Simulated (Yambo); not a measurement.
# Excitons in the absorption of SiC

Moissanite 3C (SiC) in the cubic space group F4̄3m, a = 4.358 Å. Yambo solved the Bethe–Salpeter equation on PBE bands, whose empty ones were raised by 0.99 eV, with 3 filled and 4 empty bands. The dashed curve leaves the interaction of electron and hole out. All lines were widened by a Gaussian of 0.52 eV.

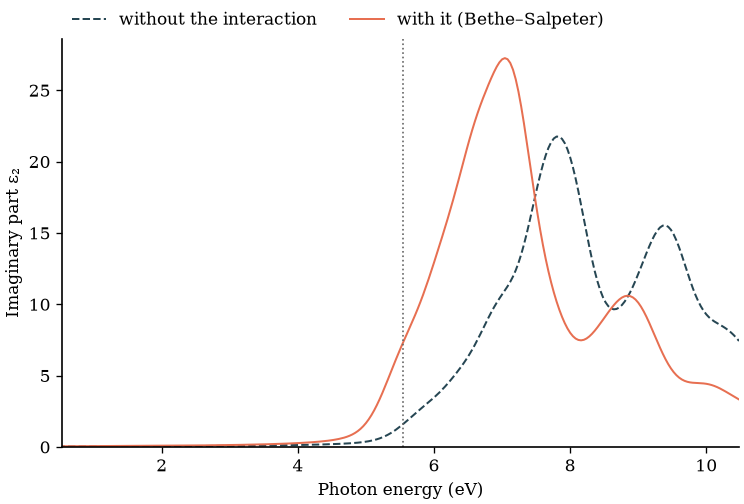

The dotted line marks the smallest vertical gap on the mesh, 5.54 eV. The interaction adds strength to the first part of the spectrum. The tallest peak lies at 7.0 eV with the interaction and at 7.8 eV without.

On a mesh of 12 × 12 × 12 k-points a binding energy isn't settled, but the trend is clear. All energies rest on the gap that was put in, which can be off by over 1 eV. Only the bands nearest the gap take part, so both curves lack strength, most of all at high energy.

Unless a measurement is named, the values are calculated.

The run (Yambo, BSE, from stored screening, PBE, SiC, 2 atoms, k-mesh 12×12×12, cutoff 74 Ry, 4 empty bands) took 3.9 min on 8 MPI ranks of Arm Neoverse V1, shared host. The earlier runs whose files it reads are not counted.
